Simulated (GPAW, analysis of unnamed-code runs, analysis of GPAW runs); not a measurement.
# S on a Se site in ZnSe: local vibrational mode, PBEsol (GPAW)

Aim: the local vibrational mode of the S on a Se site in ZnSe, to be set beside the measurement. Set-up: PBEsol, plane waves 500 eV, 32-site cell, PBEsol lattice, k: 2x2x2 shifted. The model is a cell of 32 host atoms with 1 Se taken out and 1 S put in. The frequencies come from force constants among the defect atom and its neighbours, with the masses of the isotopes named. A local or semilocal functional is the cheapest first rung.

**The experiment.** Threefold local mode of S: 297 cm⁻¹, by Infrared reflectivity with Kramers-Kronig analysis (ZnSe with ~1% S) (“Optical Studies of Lattice Vibration in II-VI Semiconducting Compounds”, 1968, M. Balkanski). The runs below try to reproduce this.

Main program and level: GPAW 26.7.0; GPAW plane-wave PAW DFT, PBEsol; relaxation of all atoms of a defect supercell.

## (1) The structure

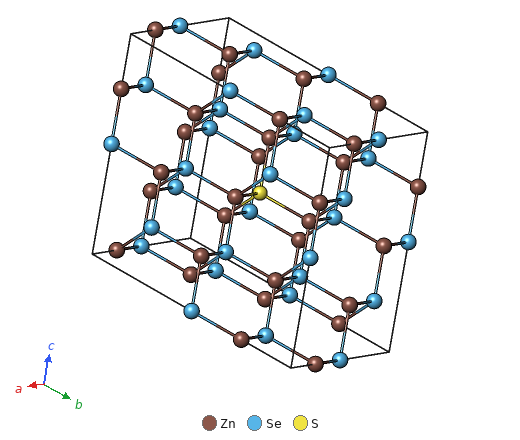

Start, viewed from a free direction; zinc brown, selenium blue, sulfur yellow. Some periodic images of atoms are drawn too.

The cell holds 32 atoms: 16 Zn, 15 Se and 1 S. Cell: a = 9.757 Å, b = 9.757 Å, c = 9.757 Å, α = 109.5°, β = 109.5°, γ = 109.5°. It derives from ZnSe (space group F-43m). Nearest the centre at fractional (0.500, 0.750, 0.500): S28 at 0.00 Å, Zn12 at 2.44 Å, Zn16 at 2.44 Å, Zn7 at 2.44 Å, Zn9 at 2.44 Å, Se21 at 3.98 Å, Se30 at 3.98 Å, Se25 at 3.98 Å.

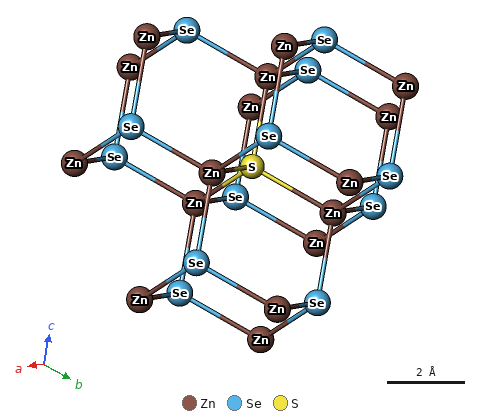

The atoms within 5 Å of the centre.

The host's primitive cell comes from a first run (GPAW plane-wave PAW DFT, PBEsol; relaxation of cell and atoms of a defect-free cell): vectors of 3.983, 3.983 and 3.983 Å. That is 22.34 Å³ an atom, 1.8 % under the diffraction cell's volume. The supercell is built on it.

## (2) Relaxation, charge 0

Every later number rests on the structure around the defect, so the atoms are relaxed at the host's lattice first.

File run.py:

```python
import numpy as np
from ase.io import read, write
from ase.parallel import parprint, world
from gpaw import GPAW, PW
from gpaw import setup_paths
from ase.optimize import BFGS

setup_paths.insert(0, '.')
atoms = read('POSCAR')
calc = GPAW(mode=PW(500),
            xc='PBEsol',
            kpts={'size': (2, 2, 2), 'gamma': False},
            occupations={'name': 'fermi-dirac', 'width': 0.01},
            nbands=152,
            convergence={'density': 1e-05, 'forces': 0.001},
            maxiter=150,
            symmetry={'point_group': False},
            txt='gpaw.txt')
atoms.calc = calc
opt = BFGS(atoms, trajectory='relax.traj', logfile='-')
done = opt.run(fmax=0.01, steps=80)
parprint('Converged:', done)
energy = atoms.get_potential_energy()
forces = atoms.get_forces()
parprint(f'Energy: {energy:.6f} eV, largest force {np.linalg.norm(forces, axis=1).max():.4f} eV/A')
calc.write('gs.gpw')
write('final.xyz', atoms)
for s in range(calc.get_number_of_spins()):
    parprint('Levels (eV), spin', s, calc.get_eigenvalues(kpt=0, spin=s)[-16:].round(3))
```

File POSCAR:

```
Zn Se S  Se
 1.0000000000000000
    -5.6329500685401630    5.6329500685401639   -5.6329500685401639
     5.6329500685401639    5.6329500685401639    5.6329500685401639
     5.6329500685401639   -5.6329500685401630   -5.6329500685401630
 Zn  Se  S   Se 
  16  11   1   4
Direct
  0.0000000000000000  0.0000000000000000 -0.0000000000000000
  0.0000000000000001  0.2500000000000000  0.7500000000000000
 -0.0000000000000000  0.4999999999999999  0.4999999999999999
 -0.0000000000000000  0.7500000000000000  0.2499999999999999
  0.2500000000000001 -0.0000000000000000  0.7500000000000000
  0.2500000000000000  0.2500000000000000  0.5000000000000000
  0.2500000000000000  0.5000000000000000  0.2500000000000000
  0.2500000000000000  0.7500000000000000 -0.0000000000000000
  0.4999999999999999  0.0000000000000000  0.4999999999999999
  0.5000000000000000  0.2500000000000000  0.2500000000000000
  0.5000000000000000  0.5000000000000000 -0.0000000000000000
  0.5000000000000001  0.7500000000000000  0.7500000000000000
  0.7500000000000000 -0.0000000000000000  0.2499999999999999
  0.7500000000000000  0.2500000000000000 -0.0000000000000000
  0.7500000000000001  0.4999999999999999  0.7500000000000000
  0.7500000000000000  0.7500000000000000  0.4999999999999999
  0.0000000000000001 -0.0000000002494472  0.7500000000000000
 -0.0000000000000000  0.2499999997505528  0.4999999999999999
 -0.0000000000000001  0.4999999997505529  0.2500000000000000
 -0.0000000000000000  0.7499999997505529 -0.0000000000000000
  0.2500000000000000 -0.0000000002494471  0.5000000000000000
  0.2500000000000000  0.2499999997505529  0.2500000000000000
  0.2500000000000001  0.4999999997505528 -0.0000000000000001
  0.2500000000000002  0.7499999997505529  0.7500000000000000
  0.5000000000000000 -0.0000000002494471  0.2500000000000000
  0.5000000000000000  0.2499999997505528 -0.0000000000000000
  0.5000000000000002  0.4999999997505528  0.7500000000000000
  0.5000000000000001  0.7499999997505529  0.5000000000000000
  0.7500000000000000 -0.0000000002494472 -0.0000000000000001
  0.7500000000000003  0.2499999997505528  0.7500000000000000
  0.7499999999999998  0.4999999997505528  0.4999999999999999
  0.7500000000000000  0.7499999997505529  0.2499999999999999
```

Started as:

```console
> gpaw-setup -f PBEsol S Se Zn
> OMP_NUM_THREADS=1 mpirun -n 4 gpaw python run.py > stdout
```

Output:

```text
__  _  _
 | _ |_)|_||  |
 |__||  | ||/\| - 26.7.0

Input parameters:
  mode=PW(ecut=500.0),
  convergence={'density': 1e-05, 'forces': 0.001},
  kpts=MonkhorstPack(size=(2, 2, 2), gamma=False),
  maxiter=150,
  nbands=152,
  occupations=Occupations(name='fermi-dirac', width=0.01),
  symmetry=Symmetry(point_group=False),
  xc=XC(name='PBEsol')

Diagonalizing LCAO Hamiltonian
Converting LCAO to pw mode

                                 Se
                              Zn

                                    Zn
                          Se
                       Zn       Se
                            SZn
                   Se            S
                Zn  Zn        Zn  Zn
                         Se            Se
                      Zn            Zn
            Se            Se  Se
                           Zn
               ZnSe          Zn SZn
                       Se
                    Zn
                         Se Se
                          Zn

Atoms  # Å, Bohr magnetons
|    | symbol |         x |         y |         z |    initial magnetic moments |
|----|--------|-----------|-----------|-----------|-----------------------------|
|  0 |     Zn |  0.000000 |  0.000000 |  0.000000 | ( 0.0000,  0.0000,  0.0000) |
|  1 |     Zn |  5.632950 | -2.816475 | -2.816475 | ( 0.0000,  0.0000,  0.0000) |
|  2 |     Zn |  5.632950 |  0.000000 |  0.000000 | ( 0.0000,  0.0000,  0.0000) |
|  3 |     Zn |  5.632950 |  2.816475 |  2.816475 | ( 0.0000,  0.0000,  0.0000) |
|  4 |     Zn |  2.816475 | -2.816475 | -5.632950 | ( 0.0000,  0.0000,  0.0000) |
|  5 |     Zn |  2.816475 |  0.000000 | -2.816475 | ( 0.0000,  0.0000,  0.0000) |
|  6 |     Zn |  2.816475 |  2.816475 |  0.000000 | ( 0.0000,  0.0000,  0.0000) |
|  7 |     Zn |  2.816475 |  5.632950 |  2.816475 | ( 0.0000,  0.0000,  0.0000) |
|  8 |     Zn |  0.000000 |  0.000000 | -5.632950 | ( 0.0000,  0.0000,  0.0000) |
|  9 |     Zn |  0.000000 |  2.816475 | -2.816475 | ( 0.0000,  0.0000,  0.0000) |
| 10 |     Zn |  0.000000 |  5.632950 |  0.000000 | ( 0.0000,  0.0000,  0.0000) |
| 11 |     Zn |  5.632950 |  2.816475 | -2.816475 | ( 0.0000,  0.0000,  0.0000) |
| 12 |     Zn | -2.816475 |  2.816475 | -5.632950 | ( 0.0000,  0.0000,  0.0000) |
| 13 |     Zn | -2.816475 |  5.632950 | -2.816475 | ( 0.0000,  0.0000,  0.0000) |
| 14 |     Zn |  2.816475 |  2.816475 | -5.632950 | ( 0.0000,  0.0000,  0.0000) |
| 15 |     Zn |  2.816475 |  5.632950 | -2.816475 | ( 0.0000,  0.0000,  0.0000) |
| 16 |     Se |  4.224713 | -4.224713 | -4.224713 | ( 0.0000,  0.0000,  0.0000) |
| 17 |     Se |  4.224713 | -1.408238 | -1.408238 | ( 0.0000,  0.0000,  0.0000) |
| 18 |     Se |  4.224713 |  1.408238 |  1.408238 | ( 0.0000,  0.0000,  0.0000) |
| 19 |     Se |  4.224713 |  4.224713 |  4.224713 | ( 0.0000,  0.0000,  0.0000) |
| 20 |     Se |  1.408238 | -1.408238 | -4.224713 | ( 0.0000,  0.0000,  0.0000) |
| 21 |     Se |  1.408238 |  1.408238 | -1.408238 | ( 0.0000,  0.0000,  0.0000) |
| 22 |     Se |  1.408238 |  4.224713 |  1.408238 | ( 0.0000,  0.0000,  0.0000) |
| 23 |     Se |  7.041188 |  1.408238 | -1.408238 | ( 0.0000,  0.0000,  0.0000) |
| 24 |     Se | -1.408238 |  1.408238 | -4.224713 | ( 0.0000,  0.0000,  0.0000) |
| 25 |     Se | -1.408238 |  4.224713 | -1.408238 | ( 0.0000,  0.0000,  0.0000) |
| 26 |     Se |  4.224713 |  1.408238 | -4.224713 | ( 0.0000,  0.0000,  0.0000) |
| 27 |      S |  4.224713 |  4.224713 | -1.408238 | ( 0.0000,  0.0000,  0.0000) |
| 28 |     Se | -4.224713 |  4.224713 | -4.224713 | ( 0.0000,  0.0000,  0.0000) |
| 29 |     Se |  1.408238 |  1.408238 | -7.041188 | ( 0.0000,  0.0000,  0.0000) |
| 30 |     Se |  1.408238 |  4.224713 | -4.224713 | ( 0.0000,  0.0000,  0.0000) |
| 31 |     Se |  1.408238 |  7.041188 | -1.408238 | ( 0.0000,  0.0000,  0.0000) |

Unit cell  # Å
| periodic |         x |         y |         z |  lengths |     angles |
|----------|-----------|-----------|-----------|----------|------------|
|      yes | -5.632950 |  5.632950 | -5.632950 | 9.756556 | 109.471221 |
|      yes |  5.632950 |  5.632950 |  5.632950 | 9.756556 | 109.471221 |
|      yes |  5.632950 | -5.632950 | -5.632950 | 9.756556 | 109.471221 |

Number of symmetries: 1
Symmetry operations  # r_c * U_cc + t_c -> r_c
|   | kind |            matrix            |
|---|------|------------------------------|
| 0 |  E   |  1, 0, 0,  0, 1, 0,  0, 0, 1 |

BZ-sampling:
  Number of BZ points: 8
  Number of IBZ points: 4

  Monkhorst-Pack size: [2, 2, 2]
  Monkhorst-Pack shift: [0, 0, 0]

K-points  # in reciprocal-cell coordinates
|   |                                coordinates |     weight |
|---|--------------------------------------------|------------|
| 0 | (  0.25000000,  -0.25000000,  -0.25000000) | 0.25000000 |
| 1 | (  0.25000000,  -0.25000000,   0.25000000) | 0.25000000 |
| 2 | (  0.25000000,   0.25000000,  -0.25000000) | 0.25000000 |
| 3 | (  0.25000000,   0.25000000,   0.25000000) | 0.25000000 |

Plane wave coefficients: 18145
Cutoff: 500.0 eV

Spin-components: 1 (collinear spins)
Bands:           152
Projectors:      176
Spin-degeneracy: 2
Datatype:        complex128

Density:
  Valence electrons: 288.0
  Components: 1
  Grid points: [54 54 54]
  Charge: 0.0  # |e|

Potential:
  Grid points: [54 54 54]

species:
  Zn:
    name:    Zinc
    Z:       30.0
    valence: 12
    core:    18
    charge:  0.0  # [|e|]
    compensation charges:
      type: gauss
      rc: 0.37  # [Å]
      lmax: 2
    cutoffs:
      filter: 2.14  # [Å]
      core: 2.28  # [Å]
    projectors
    | kind |    occ | energy [eV] | rcut [Å] |
    |------|--------|-------------|----------|
    |   4s |  2.000 |      -5.996 |    1.286 |
    |   4p |  0.000 |      -1.076 |    1.270 |
    |   3d | 10.000 |     -10.170 |    1.180 |
    |    s |        |      21.215 |    1.286 |
    |    p |        |      26.135 |    1.270 |
    |    d |        |      17.041 |    1.180 |

    Using partial waves for Zn as LCAO basis

  Se:
    name:    Selenium
    Z:       34.0
    valence: 6
    core:    28
    charge:  0.0  # [|e|]
    compensation charges:
      type: gauss
      rc: 0.27  # [Å]
      lmax: 2
    cutoffs:
      filter: 1.77  # [Å]
      core: 2.67  # [Å]
    projectors
    | kind |    occ | energy [eV] | rcut [Å] |
    |------|--------|-------------|----------|
    |   4s |  2.000 |     -17.281 |    0.847 |
    |   4p |  4.000 |      -6.511 |    1.005 |
    |    s |        |       9.930 |    0.847 |
    |    p |        |      20.700 |    1.005 |
    |    d |        |       0.000 |    0.847 |

    Using partial waves for Se as LCAO basis

  S:
[...]
Unit cell  # Å
| periodic |         x |         y |         z |  lengths |     angles |
|----------|-----------|-----------|-----------|----------|------------|
|      yes | -5.632950 |  5.632950 | -5.632950 | 9.756556 | 109.471221 |
|      yes |  5.632950 |  5.632950 |  5.632950 | 9.756556 | 109.471221 |
|      yes |  5.632950 | -5.632950 | -5.632950 | 9.756556 | 109.471221 |

Initialization done in: 2.389 s

convergence criteria:
- Maximum integral of absolute [dens]ity change: 1e-05 electrons / valence electron
- Maximum change in the atomic [forces] across last 2 cycles: 0.001 eV/Ang OR
Maximum error relative to the maximum force is below inf
- Maximum [total energy] change in last 3 cyles: 0.0005 eV / valence electron
- Maximum integral of absolute [eigenst]ate change: 4e-08 eV^2 / valence electron
maximum number of iterations: 150

SCF iterations
|iter     | |      energy | eigst |  dens |force |
|---------|-|-------------|-------|-------|------|
|iter:   1| | -110.260264c| -4.23 |       |      |
[...]
|iter:   3| | -110.260248c| -4.75 | -4.22 |      |
|iter:   4| | -110.260246c| -5.52 | -4.54 |      |
|iter:   5| | -110.260246c| -6.35 | -4.88 |      |
|iter:   6| | -110.260246c| -7.21 | -5.26c|      |
|iter:   7| | -110.260246c| -7.91c| -5.61c|-2.17 |
|iter:   8| | -110.260246c| -7.84c| -5.97c|-3.59c|

Converged in 8 steps
SCF loop duration: 71.144 s (8.893 s/step)
Energy contributions relative to reference atoms: (reference = -1782879.103166)

Energy contributions:
  Kinetic:         168.699002
  Coulomb:        -142.504105
  Zero:             -0.804168
  External:          0.000000
  Xc:             -135.650976
  Entropy:          -0.000000
  Spinorbit:         0.000000
  ----------------------------
  Free energy:    -110.260246
  Extrapolated:   -110.260246

dipole moment: (102.393312, 102.393312, 102.392713)  # |e|*Ang

Fermi level: 4.827
Eigenvalues  # (at kpt = [0.250, -0.250, -0.250])
| band index |      eig [eV] | occ [0-2] |
|------------|---------------|-----------|
[...]
|        ... |               |           |
[...]
Gap: 3.101 eV
Transition (v -> c):
  (s=0, k=1, n=143, [0.25, -0.25, 0.25]) -> (s=0, k=3, n=144, [0.25, 0.25, 0.25])
Direct/indirect transitions are different
Direct gap: 3.116 eV
Transition at: (s=0, k=3, n=143, [0.25, 0.25, 0.25])

Forces  # eV/Ang
|        x |        y |        z |
|----------|----------|----------|
[...]
Se
                               Zn

                                    Zn
                          Se
                        Zn      Se
                            SZn
                   Se            S
                 Zn Zn         Zn Zn
                         Se            Se
                      Zn            Zn
            Se            Se  Se
                           Zn   Se
               Zn Se         Zn  Zn
                       Se
                    Zn
                        Se  Se
                          Zn

Atoms  # Å, Bohr magnetons
|    | symbol |         x |         y |         z |    initial magnetic moments |
|----|--------|-----------|-----------|-----------|-----------------------------|
[...]
|  8 |     Zn | -0.052629 | -0.052629 | -5.685580 | ( 0.0000,  0.0000,  0.0000) |
|  9 |     Zn |  0.002841 |  2.810455 | -2.822495 | ( 0.0000,  0.0000,  0.0000) |
| 10 |     Zn |  0.002841 |  5.638970 |  0.006019 | ( 0.0000,  0.0000,  0.0000) |
| 11 |     Zn |  5.580320 |  2.869104 | -2.763846 | ( 0.0000,  0.0000,  0.0000) |
| 12 |     Zn | -2.822495 |  2.813635 | -5.626930 | ( 0.0000,  0.0000,  0.0000) |
| 13 |     Zn | -2.819315 |  5.638970 | -2.822495 | ( 0.0000,  0.0000,  0.0000) |
| 14 |     Zn |  2.810455 |  2.810455 | -5.630110 | ( 0.0000,  0.0000,  0.0000) |
| 15 |     Zn |  2.869104 |  5.580320 | -2.763846 | ( 0.0000,  0.0000,  0.0000) |
[...]
| 23 |     Se |  7.026666 |  1.422760 | -1.413140 | ( 0.0000,  0.0000,  0.0000) |
| 24 |     Se | -1.403336 |  1.393715 | -4.239235 | ( 0.0000,  0.0000,  0.0000) |
| 25 |     Se | -1.408237 |  4.224713 | -1.408237 | ( 0.0000,  0.0000,  0.0000) |
| 26 |     Se |  4.229615 |  1.422759 | -4.210191 | ( 0.0000,  0.0000,  0.0000) |
| 27 |      S |  4.224712 |  4.224712 | -1.408238 | ( 0.0000,  0.0000,  0.0000) |
| 28 |     Se | -4.239235 |  4.219810 | -4.210190 | ( 0.0000,  0.0000,  0.0000) |
| 29 |     Se |  1.393715 |  1.393715 | -7.036286 | ( 0.0000,  0.0000,  0.0000) |
| 30 |     Se |  1.422759 |  4.229615 | -4.210191 | ( 0.0000,  0.0000,  0.0000) |
| 31 |     Se |  1.422760 |  7.026666 | -1.413140 | ( 0.0000,  0.0000,  0.0000) |

Unit cell  # Å
| periodic |         x |         y |         z |  lengths |     angles |
|----------|-----------|-----------|-----------|----------|------------|
|      yes | -5.632950 |  5.632950 | -5.632950 | 9.756556 | 109.471221 |
|      yes |  5.632950 |  5.632950 |  5.632950 | 9.756556 | 109.471221 |
|      yes |  5.632950 | -5.632950 | -5.632950 | 9.756556 | 109.471221 |

Initialization done in: 2.412 s

convergence criteria:
- Maximum integral of absolute [dens]ity change: 1e-05 electrons / valence electron
- Maximum change in the atomic [forces] across last 2 cycles: 0.001 eV/Ang OR
Maximum error relative to the maximum force is below inf
- Maximum [total energy] change in last 3 cyles: 0.0005 eV / valence electron
- Maximum integral of absolute [eigenst]ate change: 4e-08 eV^2 / valence electron
maximum number of iterations: 150

SCF iterations
|iter     | |      energy | eigst |  dens |force |
|---------|-|-------------|-------|-------|------|
|iter:   1| | -110.260397c| -3.87 |       |      |
|iter:   2| | -110.260393c| -4.83 | -3.89 |      |
|iter:   3| | -110.260349c| -4.78 | -3.93 |      |
|iter:   4| | -110.260348c| -5.38 | -4.42 |      |
|iter:   5| | -110.260348c| -6.09 | -4.66 |      |
|iter:   6| | -110.260348c| -6.33 | -4.97 |      |
|iter:   7| | -110.260348c| -7.58c| -5.37c|-2.12 |
|iter:   8| | -110.260348c| -7.25 | -5.65c|      |
|iter:   9| | -110.260348c| -7.82c| -5.46c|-3.43c|

Converged in 9 steps
SCF loop duration: 80.378 s (8.931 s/step)
Energy contributions relative to reference atoms: (reference = -1782879.103166)

Energy contributions:
  Kinetic:         168.693180
  Coulomb:        -142.499166
  Zero:             -0.804187
  External:          0.000000
  Xc:             -135.650176
  Entropy:          -0.000000
  Spinorbit:         0.000000
  ----------------------------
  Free energy:    -110.260348
  Extrapolated:   -110.260348

dipole moment: (102.407772, 102.407772, 19.448824)  # |e|*Ang

Fermi level: 4.827
Eigenvalues  # (at kpt = [0.250, -0.250, -0.250])
| band index |      eig [eV] | occ [0-2] |
|------------|---------------|-----------|
[...]
|        ... |               |           |
[...]
|        144 |         6.546 |     0.000 |
|        145 |         6.944 |     0.000 |
|        146 |         7.148 |     0.000 |
|        147 |         7.218 |     0.000 |
|        148 |         7.218 |     0.000 |
|        149 |         7.219 |     0.000 |
|        150 |         7.537 |     0.000 |
|        151 |         7.750 |     0.000 |

Gap: 3.100 eV
Transition (v -> c):
  (s=0, k=0, n=143, [0.25, -0.25, -0.25]) -> (s=0, k=3, n=144, [0.25, 0.25, 0.25])
Direct/indirect transitions are different
Direct gap: 3.115 eV
Transition at: (s=0, k=3, n=143, [0.25, 0.25, 0.25])

Forces  # eV/Ang
|        x |        y |        z |
|----------|----------|----------|
[...]
| -0.00436 | -0.00148 | -0.00148 |  # Se  24
|  0.00001 |  0.00001 |  0.00001 |  # Se  25
| -0.00436 |  0.00148 |  0.00148 |  # Se  26
|  0.00001 |  0.00001 |  0.00001 |  # S   27
| -0.00148 |  0.00436 |  0.00148 |  # Se  28
| -0.00148 | -0.00148 | -0.00436 |  # Se  29
|  0.00148 | -0.00436 |  0.00148 |  # Se  30
|  0.00148 | -0.00148 |  0.00436 |  # Se  31

# Writing to gs.gpw (mode='')
```

Wall time 18 min (4 MPI ranks of Arm Neoverse V2, shared host); peak memory 2.7 GiB; 74 min of CPU time.

The steps of the relaxation:

```tsv
step	energy less that of the first step (eV)
0	0.0000
1	-0.0167
2	-0.0952
3	-0.0988
4	-0.1021
5	-0.1069
6	-0.1078
7	-0.1080
8	-0.1081
9	-0.1082
```

The atoms that moved most (Å):

```tsv
atom	dx	dy	dz	length
Zn7	0.053	0.053	-0.053	0.091
Zn12	-0.053	0.053	0.053	0.091
Zn16	0.053	-0.053	0.053	0.091
Zn9	-0.053	-0.053	-0.053	0.091
Se29	-0.015	-0.005	0.015	0.021
Se17	-0.005	-0.015	0.015	0.021
Se30	-0.015	-0.015	0.005	0.021
Se19	-0.005	0.015	-0.015	0.021
```

The relaxed structure:

```xyz
32
Lattice="-5.6330 5.6330 -5.6330 5.6330 5.6330 5.6330 5.6330 -5.6330 -5.6330" Properties=species:S:1:pos:R:3 pbc="T T T"
Zn    0.0060    0.0060    0.0028
Zn    5.6390   -2.8193   -2.8225
Zn    5.6390    0.0028    0.0060
Zn    5.6390    2.8105    2.8136
Zn    2.8136   -2.8225   -5.6269
Zn    2.8105    0.0028   -2.8225
Zn    2.8691    2.8691   -0.0526
Zn    2.8105    5.6390    2.8136
Zn   -0.0526   -0.0526   -5.6856
Zn    0.0028    2.8105   -2.8225
Zn    0.0028    5.6390    0.0060
Zn    5.5803    2.8691   -2.7638
Zn   -2.8225    2.8136   -5.6269
Zn   -2.8193    5.6390   -2.8225
Zn    2.8105    2.8105   -5.6301
Zn    2.8691    5.5803   -2.7638
Se    4.2198   -4.2392   -4.2102
Se    4.2247   -1.4082   -1.4082
Se    4.2198    1.4228    1.3937
Se    4.2247    4.2247    4.2247
Se    1.3937   -1.4033   -4.2392
Se    1.4228    1.4228   -1.4033
Se    1.4228    4.2198    1.3937
Se    7.0267    1.4228   -1.4131
Se   -1.4033    1.3937   -4.2392
Se   -1.4082    4.2247   -1.4082
Se    4.2296    1.4228   -4.2102
S     4.2247    4.2247   -1.4082
Se   -4.2392    4.2198   -4.2102
Se    1.3937    1.3937   -7.0363
Se    1.4228    4.2296   -4.2102
Se    1.4228    7.0267   -1.4131
```

Neighbours of S28 at the end:

```tsv
atom	distance (Å)
Zn7	2.348
Zn12	2.348
Zn16	2.348
Zn9	2.348
Se27	3.963
Se31	3.963
Se22	3.963
Se17	3.963
Se29	3.963
Se19	3.963
Se23	3.963
Se24	3.963
Se32	3.963
Se30	3.963
Se25	3.963
Se21	3.963
```

From the first step to the last the energy fell by 0.108 eV, and the largest move was 0.09 Å (Zn7 and 3 other atoms alike).

(Continued in part 2 of 2.)

[Logs are printed without paths, hosts, clocks, repeated set-up lines and the standing remarks that a program may print on its own settings, such as how far it seeks lower states.]

[Hosts, paths, dates, database ids (printed as entryN), source tags and the programs' standing remarks are cut or masked in the printed files.]

[For some hosts the program warned that the k-mesh of the response run may be too coarse for force constants and the static dielectric constant; such warnings are not shown here.]
